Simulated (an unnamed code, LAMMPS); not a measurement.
# Elastic response of amorphous Al2O3 (155 atoms)

How stiff is amorphous Al2O3 (155 atoms), and how do its levels respond to strain?

Program: the unnamed code. Level of theory: Kohn-Sham DFT, revPBE, PAW (set soft_2), plane waves. Results are calculated unless marked as measured.

**1. The starting structure**

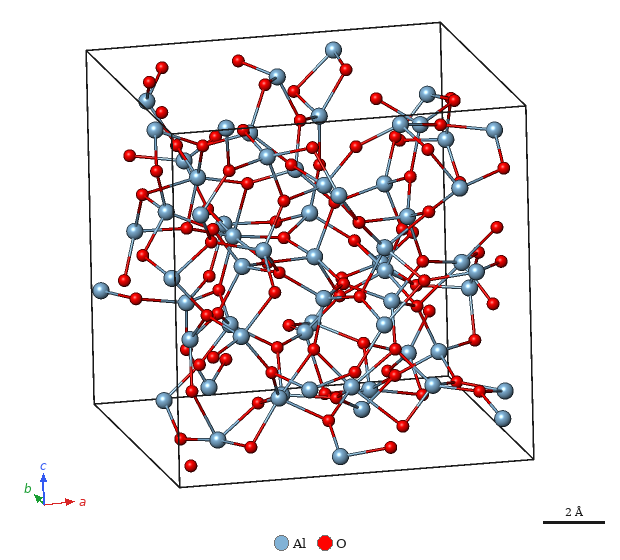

The cell as given, slightly off an axis (aluminium light blue, oxygen red). Bonds to atoms that aren't drawn are left out. Some periodic images of atoms are drawn too.

The cell holds 155 atoms: 62 Al and 93 O. Its edges and angles: a = 12.051 Å, b = 12.051 Å, c = 12.051 Å, α = 90.0°, β = 90.0°, γ = 90.0°. 155 atoms (62 Al, 93 O) placed at random at 3 g/cm³, melted at 5000 K for 10 ps at fixed volume with the Morse and Coulomb pair potential with partial charges (Pedone, Malavasi, Menziani, Cormack and Segre, J. Phys. Chem. B 110, 11780 (2006)). Quenched from 5000 K to 300 K at 20 K/ps and fixed volume, held 5 ps, then minimised at fixed cell.

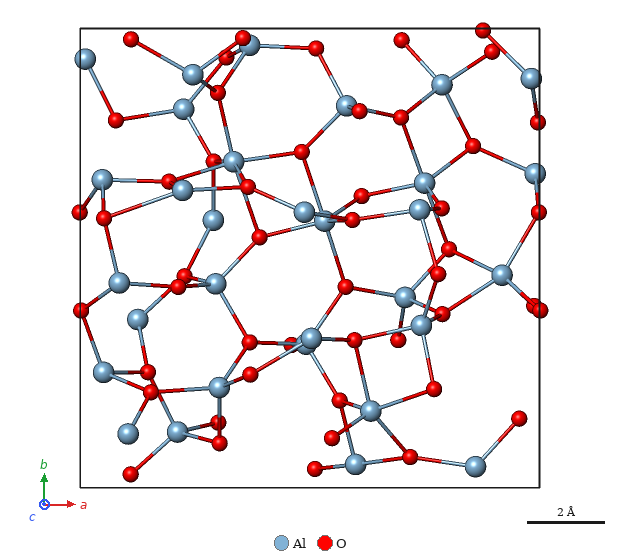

A slice 6 Å thick through the middle of the cell.

What the set-up can't give: The quench rate of 20 K/ps is orders of magnitude faster than experiment, which tends to freeze in extra defects. The network of bonds at the start is that of the classical potential that made the cell, and needn't be the one that DFT or experiment would give. Sampling is at Γ alone.

**2. Single point at the start**

A single point comes first, to see the forces before anything moves.

Contents of input.yaml:

```yaml
crystal:
  lattice:
    - [12.051, 0.0, 0.0]
    - [0.0, 12.051, 0.0]
    - [0.0, 0.0, 12.051]
  atoms:
    - { symbol: Al, position: [0.59962, 0.05038, 0.40049] }
    - { symbol: Al, position: [0.37588, 0.01272, 0.24359] }
    - { symbol: Al, position: [0.98226, 0.89089, 0.69594] }
    - { symbol: Al, position: [0.04778, 0.67049, 0.5627] }
    - { symbol: Al, position: [0.34214, 0.23974, 0.16924] }
    - { symbol: Al, position: [0.28967, 0.58222, 0.3005] }
    - { symbol: Al, position: [0.24516, 0.89934, 0.69224] }
    - { symbol: Al, position: [0.10485, 0.60683, 0.09423] }
    - { symbol: Al, position: [0.56158, 0.29816, 0.16962] }
    - { symbol: Al, position: [0.78771, 0.87732, 0.36572] }
    - { symbol: Al, position: [0.46069, 0.67672, 0.96519] }
    - { symbol: Al, position: [0.01071, 0.93326, 0.3355] }
    - { symbol: Al, position: [0.8361, 0.11708, 0.75277] }
    - { symbol: Al, position: [0.22501, 0.82409, 0.31036] }
    - { symbol: Al, position: [0.81355, 0.47612, 0.84936] }
    - { symbol: Al, position: [0.2227, 0.64735, 0.70678] }
    - { symbol: Al, position: [0.99079, 0.68348, 0.32403] }
    - { symbol: Al, position: [0.21172, 0.12105, 0.38195] }
    - { symbol: Al, position: [0.29487, 0.44375, 0.49728] }
    - { symbol: Al, position: [0.86385, 0.52784, 0.1912] }
    - { symbol: Al, position: [0.9273, 0.05221, 0.10883] }
    - { symbol: Al, position: [0.63267, 0.1667, 0.58871] }
    - { symbol: Al, position: [0.69202, 0.97938, 0.95106] }
    - { symbol: Al, position: [0.48802, 0.59985, 0.71927] }
    - { symbol: Al, position: [0.10411, 0.11679, 0.73554] }
    - { symbol: Al, position: [0.74277, 0.35313, 0.62413] }
    - { symbol: Al, position: [0.57998, 0.83146, 0.53357] }
    - { symbol: Al, position: [0.07786, 0.52786, 0.88014] }
    - { symbol: Al, position: [0.89058, 0.7097, 0.87398] }
    - { symbol: Al, position: [0.40801, 0.48522, 0.11539] }
    - { symbol: Al, position: [0.08469, 0.44568, 0.66738] }
    - { symbol: Al, position: [0.47369, 0.07808, 0.03155] }
    [... 117 atom lines left out ...]
    - { symbol: O, position: [0.22736, 0.84662, 0.17243] }
    - { symbol: O, position: [0.19135, 0.13484, 0.84897] }
    - { symbol: O, position: [0.28347, 0.34555, 0.9066] }
    - { symbol: O, position: [0.14722, 0.25132, 0.41588] }
    - { symbol: O, position: [0.98285, 0.8208, 0.82894] }
    - { symbol: O, position: [0.29948, 0.85983, 0.56072] }
kpoints:
  mp_grid: { grid: [1, 1, 1] }
hamiltonian:
  xc: revpbe
scf:
  occupations: { method: gaussian, width: 0.05 }
output:
  forces: true
```

The run is started by

```bash
> dft run input.yaml --threads 4 --pin off --max-ram 8192MiB --backend cpu --events-out ev --progress --plain --runs-dir out
```

Numbers of over 12 decimals in the logs are rounded to 6 here.

The program printed:

```text
Engine: dft, x86_64-unknown-linux-gnu
Pseudopotentials: kind: paw
Pseudopotential: Al, paw, valence charge 3, recommended cutoff 420 eV (normal), Al.paw
Pseudopotential: O, paw, valence charge 6, recommended cutoff 420 eV (normal), O.paw
Functional definition: revPBE
  parameter kappa = 1.245
  parameter beta = 0.066725
  exchange = pbe_x(kappa = kappa, mu = beta*pi^2/3)
  correlation = pbe_c(beta = beta)
Crystal: 155 atoms, lattice volume = 1750.126 Å³
Basis set: ecut = 420 eV, 34265 PW (Γ), exchange–correlation on 162×162×162 points (8 copies of the dense FFT grid, shifted against one another)
Bands: 527, of which v1, the nominal top of the filled ones, is band 372 counted from 1 (371 counted from 0)
Symmetry: 1 space group operations
Space group: P1 (ITA 1), of the structure as read, at distance tolerance 1.2e-4 Å
k-points: 1
Non-local potential: Al, projectors of the file, l = 0: 2, l = 1: 2, l = 2: 1
Non-local potential: O, projectors of the file, l = 0: 2, l = 1: 2, l = 2: 1
PAW form: soft (Blöchl's): semilocal exchange-correlation on the pseudo side does not see the compensation charge
PAW frozen core: Al, regenerated for the run's functional, and the local potential with it (the file was generated under x = pbe(κ = 0.804, μ = 0.219515), c = pbe(β = 0.066725))
PAW frozen core: O, regenerated for the run's functional, and the local potential with it (the file was generated under x = pbe(κ = 0.804, μ = 0.219515), c = pbe(β = 0.066725))
PAW one-centre angular grid: Al, 110 points (default); XC on 64 Gauss nodes
PAW one-centre angular grid: O, 110 points (default); XC on 64 Gauss nodes
Initial density: superposition of atomic densities (neutral atoms: chi_scale 0, normalization atom), corrected by the library's trained network
Initial wavefunctions: pseudopotential atomic-orbital guess
Functional: x = revpbe(κ = 1.245, μ = 0.219515), c = pbe(β = 0.066725)
SCF iter   1: F=—  HF=-86551.119247 eV  |F-HF|=—  |Δ(HF+E_count)|=         —  Δρ=3.97e-3  dr2=3.60e-1  ethr=1.77e-3  ⟨swp⟩=6.0  Hψ=2374  notcnv=0  defer=65
preconditioner: auto → Resta (q_TF=auto, 2.366 Å⁻¹)  ε∞=3.3  [insulator: Δε(μ)=3.602 eV  Ē_g=15.811 eV  σ=0.050 eV  W_gap=1.00  n_scr=388 (ndim 8)  ℏωp=24.2 eV  f_vac=0.040  D(μ)=0.00/eV (n_scr^D=0)  ε∞_Penn≈3.3]
SCF iter   2: F=—  HF=-86551.063079 eV  |F-HF|=—  |Δ(HF+E_count)|=   5.62e-2  Δρ=1.99e-3  dr2=5.38e-2  ethr=4.84e-5  ⟨swp⟩=2.0  Hψ=894  notcnv=0  defer=148
SCF iter   3: F=—  HF=-86551.066594 eV  |F-HF|=—  |Δ(HF+E_count)|=   3.52e-3  Δρ=7.99e-4  dr2=1.67e-2  ethr=7.23e-6  ⟨swp⟩=2.0  Hψ=663  notcnv=0  defer=52
automatic band count: iteration 3 solves 431 bands in place of 527: the levels show a gap, and the empty bands left out lie too high to hold charge; the band table lists the bands solved (type scf.n_extra_bands for more)
SCF iter   4: F=—  HF=-86551.068907 eV  |F-HF|=—  |Δ(HF+E_count)|=   2.31e-3  Δρ=2.37e-4  dr2=9.86e-4  ethr=2.25e-6  ⟨swp⟩=2.0  Hψ=669  notcnv=0  defer=52
SCF iter   5: F=—  HF=-86551.069561 eV  |F-HF|=—  |Δ(HF+E_count)|=   6.54e-4  Δρ=1.60e-4  dr2=3.74e-4  ethr=1.33e-7  ⟨swp⟩=2.0  Hψ=743  notcnv=0  defer=52
SCF iter   6: F=—  HF=-86551.069684 eV  |F-HF|=—  |Δ(HF+E_count)|=   1.23e-4  Δρ=2.68e-5  dr2=1.70e-5  ethr=5.02e-8  ⟨swp⟩=2.0  Hψ=683  notcnv=0  defer=52
SCF iter   7: F=—  HF=-86551.075424 eV  |F-HF|=—  |Δ(HF+E_count)|=   5.74e-3  Δρ=2.14e-5  dr2=5.93e-6  ethr=2.29e-9  ⟨swp⟩=2.0  Hψ=803  notcnv=0  defer=52
SCF iter   8: F=—  HF=-86551.075426 eV  |F-HF|=—  |Δ(HF+E_count)|=   1.75e-6  Δρ=8.34e-6  dr2=9.59e-7  ethr=7.97e-10  ⟨swp⟩=2.0  Hψ=726  notcnv=0  defer=52
SCF iter   9: F=-86551.075426 eV  HF=-86551.075426 eV  |F-HF|=4.81e-8  |Δ(HF+E_count)|=   6.55e-7  Δρ=2.04e-6  dr2=7.27e-8  ethr=1.34e-11  ⟨swp⟩=3.0  Hψ=1635  notcnv=0
SCF 1 converged in 9 iterations: F = -86551.075426 eV  dr2 = 7.27e-8
  greatest PAW one-centre occupation: 0.865 electrons in one spin orbital (limit 2), on the O atom at site 121 (counted from 0), in its partial waves of l = 0
SCF converged after 9 iterations
Free energy (F): -86551.075426 eV
Harris-Foulkes:  -86551.075426 eV  (|F-HF|=4.81e-8)
Internal energy: -86551.075426 eV  (E = F + TS)
E sigma→0 (E₀):  -86551.075426 eV
Fermi energy:    6.994051 eV
--- Per-component energies (eV) ---
  E_band       = -1363.018133
  E_kinetic    = 18229.257986
  E_local      = -40810.772554  (includes V_loc(G=0)·N_el)
  E_nonlocal   = 5002.527094
  E_hartree    = 15260.384819
  E_xc         = -9479.967438
  E_vxc        = -10718.678303  (∫ρ·V_xc dr)
  E_paw        = -43971.401609  (= ΣΔE_a)
  E_vpaw       = -3586.337143  (= ΣTr[D̂ρ^β])
  E_aug_tail   = 0.233596  (compensation charges beyond the density's cutoff)
  E_ewald      = -30779.007896
  E_core_change = -2.329426  (= ΣΔE_core)
  E_smearing   = -0.000000  (= −TS)
  E_closure    = 0.000000  (closes the sum)
  Σ components = -86551.075426   (vs F -86551.075426, Δ=0.00e0)
--- Forces (eV/Å), atoms counted from 1 ---
  atom   1  Al     0.27144825    -0.19077492    -0.20277127
  atom   2  Al    -0.31899503    -0.19458809    -0.09233653
  atom   3  Al     0.30923814    -0.04762089     0.25121753
  atom   4  Al     0.31534211    -0.26421806     0.62151480
  atom   5  Al     0.56516919     0.03447717     0.01554710
  atom   6  Al    -0.24858851    -0.19636176     0.07465264
  atom   7  Al     0.04554579     0.15658422     0.01210461
  atom   8  Al    -0.02022559    -0.01447997    -0.11911698
  atom   9  Al     0.91106012    -0.04720332     0.42677476
  atom  10  Al    -0.31935746    -0.61003683    -0.10222544
  atom  11  Al     0.04047889    -0.21647567    -0.19826799
  atom  12  Al     0.16327817     0.12839067    -0.12935425
  atom  13  Al    -0.02093037     0.02139667     0.21438772
  atom  14  Al    -0.06524847     0.45727473    -0.45768184
[...]
atom 154  O      0.01948352     0.28661441     0.46930157
  atom 155  O     -0.35030470    -0.90058773    -0.37440357
  max |Σ_I F_I| component: 3.28e-4 eV/Å
```

Wall time 8.5 s (4 threads of AMD EPYC 9R45, shared host); peak memory 2.6 GiB.

The r.m.s. force at the start is 0.41 eV/Å.

**3. Cell and atoms relaxed**

The cell is relaxed with the atoms, since the starting lattice needn't suit this functional.

Contents of input.yaml:

```yaml
crystal:
  lattice:
    - [12.051, 0.0, 0.0]
    - [0.0, 12.051, 0.0]
    - [0.0, 0.0, 12.051]
  atoms:
    [... the 155 atom lines of step 2 ...]
kpoints:
  mp_grid: { grid: [1, 1, 1] }
hamiltonian:
  xc: revpbe
scf:
  occupations: { method: gaussian, width: 0.05 }
output:
  forces: true
relax:
  f_tol: 0.05
  max_steps: 150
  cell: {}
```

The program printed:

```text
[...]
Crystal: 155 atoms, lattice volume = 1750.126 Å³
Basis set: ecut = 420 eV, 34265 PW (Γ), exchange–correlation on 162×162×162 points (8 copies of the dense FFT grid, shifted against one another)
Bands: 527, of which v1, the nominal top of the filled ones, is band 372 counted from 1 (371 counted from 0)
Symmetry: 1 space group operations
[...]
k-points: 1
[...]
SCF iter   1: F=—  HF=-86551.119247 eV  |F-HF|=—  |Δ(HF+E_count)|=         —  Δρ=3.97e-3  dr2=3.60e-1  ethr=1.77e-3  ⟨swp⟩=6.0  Hψ=2374  notcnv=0  defer=65
[...]
SCF iter   9: F=-86551.075426 eV  HF=-86551.075426 eV  |F-HF|=4.49e-8  |Δ(HF+E_count)|=   6.63e-7  Δρ=2.08e-6  dr2=7.46e-8  ethr=1.34e-11  ⟨swp⟩=2.0  Hψ=1592  notcnv=0
SCF 1 converged in 9 iterations: F = -86551.075426 eV  dr2 = 7.46e-8
[...]
relax step   1: F+E_penalty+E_count = -86551.07542645 eV  Δ(F+E_penalty+E_count) = +0.000e0 eV  max|allowed force component| = 1.570e0 eV/Å  Δτ_max = 0.0000 Å  P = +8.132 GPa  Ω = 1750.126 Å³  (9 SCF iters, dr2 threshold 1.00e-7 eV, accepted)
[... from here on, the SCF cycles and remarks between the steps are left out ...]
relax step   2: F+E_penalty+E_count = -86553.24540514 eV  Δ(F+E_penalty+E_count) = -2.170e0 eV  max|allowed force component| = 9.625e-1 eV/Å  Δτ_max = 0.0492 Å  P = +4.248 GPa  Ω = 1784.520 Å³  energy of the carried Pulay correction = -1.209e-1 eV  (7 SCF iters, dr2 threshold 1.55e-5 eV, accepted)
relax step   3: F+E_penalty+E_count = -86554.57720825 eV  Δ(F+E_penalty+E_count) = -1.332e0 eV  max|allowed force component| = 1.896e-1 eV/Å  Δτ_max = 0.2000 Å  P = -0.093 GPa  Ω = 1816.126 Å³  energy of the carried Pulay correction = -2.299e-1 eV  (8 SCF iters, dr2 threshold 1.55e-5 eV, accepted)
relax step   4: F+E_penalty+E_count = -86554.73084959 eV  Δ(F+E_penalty+E_count) = -1.536e-1 eV  max|allowed force component| = 2.054e-1 eV/Å  Δτ_max = 0.2000 Å  P = +0.010 GPa  Ω = 1811.023 Å³  energy of the carried Pulay correction = -2.125e-1 eV  (8 SCF iters, dr2 threshold 2.25e-6 eV, accepted)
relax step   5: F+E_penalty+E_count = -86554.91630514 eV  Δ(F+E_penalty+E_count) = -1.855e-1 eV  max|allowed force component| = 3.488e-1 eV/Å  Δτ_max = 0.2000 Å  P = +0.028 GPa  Ω = 1808.210 Å³  energy of the carried Pulay correction = -2.028e-1 eV  (8 SCF iters, dr2 threshold 2.64e-6 eV, accepted)
relax step   6: F+E_penalty+E_count = -86555.06276221 eV  Δ(F+E_penalty+E_count) = -1.465e-1 eV  max|allowed force component| = 2.069e-1 eV/Å  Δτ_max = 0.2000 Å  P = +0.035 GPa  Ω = 1806.484 Å³  energy of the carried Pulay correction = -1.969e-1 eV  (7 SCF iters, dr2 threshold 7.60e-6 eV, accepted)
relax step   7: F+E_penalty+E_count = -86555.17044958 eV  Δ(F+E_penalty+E_count) = -1.077e-1 eV  max|allowed force component| = 1.304e-1 eV/Å  Δτ_max = 0.2000 Å  P = -0.043 GPa  Ω = 1805.877 Å³  energy of the carried Pulay correction = -1.948e-1 eV  (8 SCF iters, dr2 threshold 2.68e-6 eV, accepted)
relax step   8: F+E_penalty+E_count = -86555.23614672 eV  Δ(F+E_penalty+E_count) = -6.570e-2 eV  max|allowed force component| = 9.474e-2 eV/Å  Δτ_max = 0.2000 Å  P = +0.005 GPa  Ω = 1804.212 Å³  energy of the carried Pulay correction = -1.891e-1 eV  (8 SCF iters, dr2 threshold 1.06e-6 eV, accepted)
relax step   9: F+E_penalty+E_count = -86555.27097558 eV  Δ(F+E_penalty+E_count) = -3.483e-2 eV  max|allowed force component| = 4.005e-2 eV/Å  Δτ_max = 0.1621 Å  P = -0.004 GPa  Ω = 1803.650 Å³  energy of the carried Pulay correction = -1.871e-1 eV  (8 SCF iters, dr2 threshold 5.61e-7 eV, accepted)
relax step  10: F+E_penalty+E_count = -86555.51302815 eV  Δ(F+E_penalty+E_count) = -2.421e-1 eV  max|allowed force component| = 3.994e-2 eV/Å  Δτ_max = 0.0000 Å  P = +0.256 GPa  Ω = 1803.650 Å³  stress off target by 3.95e-1 GPa  SCF on the basis re-selected at this cell (its energy is not comparable with the rows above)  (7 SCF iters)
relax step  11: F+E_penalty+E_count = -86555.50065710 eV  Δ(F+E_penalty+E_count) = +1.237e-2 eV  max|allowed force component| = 1.883e-2 eV/Å  Δτ_max = 0.0169 Å  P = -0.078 GPa  Ω = 1808.470 Å³  energy of the carried Pulay correction = -1.737e-2 eV  (7 SCF iters, dr2 threshold 3.91e-7 eV, accepted)
relax step  12: F+E_penalty+E_count = -86555.50605714 eV  Δ(F+E_penalty+E_count) = -5.400e-3 eV  max|allowed force component| = 7.163e-3 eV/Å  Δτ_max = 0.0075 Å  P = +0.007 GPa  Ω = 1807.275 Å³  energy of the carried Pulay correction = -1.303e-2 eV  (7 SCF iters, dr2 threshold 6.63e-8 eV, accepted)
relax step  13: F+E_penalty+E_count = -86555.51693549 eV  Δ(F+E_penalty+E_count) = -1.088e-2 eV  max|allowed force component| = 7.131e-3 eV/Å  Δτ_max = 0.0000 Å  P = +0.012 GPa  Ω = 1807.275 Å³  stress off target by 3.12e-2 GPa  SCF on the basis re-selected at this cell (its energy is not comparable with the rows above)  (5 SCF iters)
[...]
SCF converged after 5 iterations
Free energy (F): -86555.516935 eV
[...]
Internal energy: -86555.516935 eV  (E = F + TS)
E sigma→0 (E₀):  -86555.516935 eV
Fermi energy:    6.484808 eV
[...]
--- Forces (eV/Å), atoms counted from 1 ---
  atom   1  Al     0.00075088     0.00115657     0.00152529
  atom   2  Al     0.00053898     0.00132322     0.00272594
  atom   3  Al     0.00039327     0.00330595    -0.00531009
  atom   4  Al     0.00023950    -0.00058232    -0.00005566
  atom   5  Al     0.00029071     0.00249138     0.00132337
  atom   6  Al     0.00166313     0.00194715     0.00185510
  atom   7  Al     0.00207897     0.00258328    -0.00269234
  atom   8  Al    -0.00056410    -0.00024255     0.00203808
  atom   9  Al    -0.00210941    -0.00084630     0.00307710
  atom  10  Al    -0.00054321     0.00012670     0.00196210
  atom  11  Al    -0.00434196     0.00096613     0.00031585
  atom  12  Al    -0.00146171    -0.00441383     0.00713047
  atom  13  Al    -0.00156484     0.00267728    -0.00048822
  atom  14  Al    -0.00012898    -0.00443535     0.00327495
[...]
atom 154  O     -0.00322981    -0.00102790     0.00219141
  atom 155  O      0.00025281    -0.00003764     0.00221970
  max |Σ_I F_I| component: 5.27e-5 eV/Å
--- Stress (GPa, compression-positive) ---
        0.021550       0.006446      -0.007745
        0.006457       0.000499      -0.011147
       -0.007749      -0.011147       0.015019
  P = ⅓ Tr σ = 0.0124 GPa (0.124 kbar)
--- Relaxed structure (11 steps of the walk, 11 accepted, 2 SCFs on fresh bases) ---
  F+E_penalty+E_count = -86555.51693549 eV   max|allowed force component| = 7.131e-3 eV/Å   (the final SCF, on the basis selected at the relaxed cell)
  cell:  # Å, volume = 1807.2752 Å³
    - [12.277321, 0.083711, -0.054573]
    - [0.083711, 12.082295, -0.105659]
    - [-0.054573, -0.105659, 12.185212]
  atoms:
    - { symbol: Al, position: [0.594633, 0.045425, 0.401537] }
    - { symbol: Al, position: [0.369821, -0.00558936, 0.244548] }
    - { symbol: Al, position: [0.985036, 0.890323, 0.697173] }
    - { symbol: Al, position: [0.050793, 0.666282, 0.566006] }
[...]
- { symbol: O, position: [0.287108, 0.854843, 0.559651] }
```

Run time: 1.7 min. Hardware: 4 threads; peak memory 2.8 GiB.

The relaxation converged after 11 steps, with a largest force component of 0.0071 eV/Å.

[end of part 1 of 3]

[Logs are printed without paths, hosts, clocks, repeated set-up lines and the standing remarks that a program may print on its own settings, such as how far it seeks lower states.]

[Hosts, paths, dates, database ids (printed as entryN), source tags and the programs' standing remarks are cut or masked in the printed files.]
